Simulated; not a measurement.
# WSe₂: electron bands, by element

Two layers of WSe₂, a = 3.290 Å in the plane. Calculated with the PBE functional and spin–orbit coupling (a plane-wave cutoff of 420 eV and 12 × 12 × 1 k-points). The size of the dots shows how much of each state lies on each element, as shares of the weight projected on atoms.

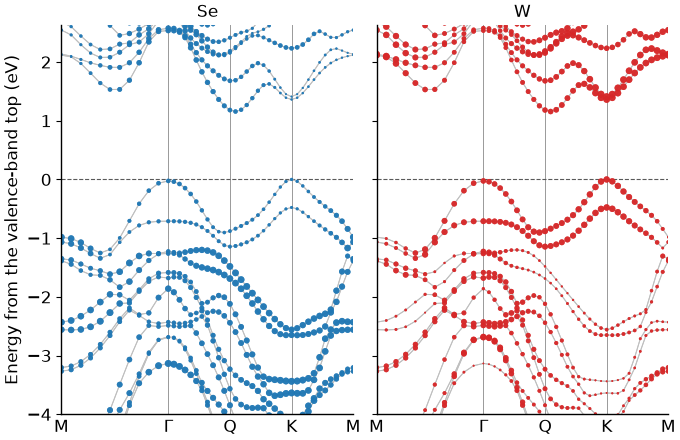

At the valence-band top, at K, 79 % of the weight lies on W and 21 % on Se. At the conduction-band bottom, between Q and K (about 9 % of the way from Q), 60 % of the weight lies on W and 40 % on Se. On the lines shown, the highest filled state is at K, the lowest empty one between Q and K (about 9 % of the way from Q). That makes an indirect gap of 1.16 eV. Vertical transitions start at 1.36 eV, at K. PBE as a rule gives too small a gap, so the measured one is probably larger.

The run (SCF and bands, PBE+D3(BJ), spin-orbit, WSe2, 6 atoms, k-mesh 12×12×1, cutoff 420 eV) took 3.5 min on 4 threads of Intel Xeon at 2.50GHz (Skylake/Cascade Lake), shared host.
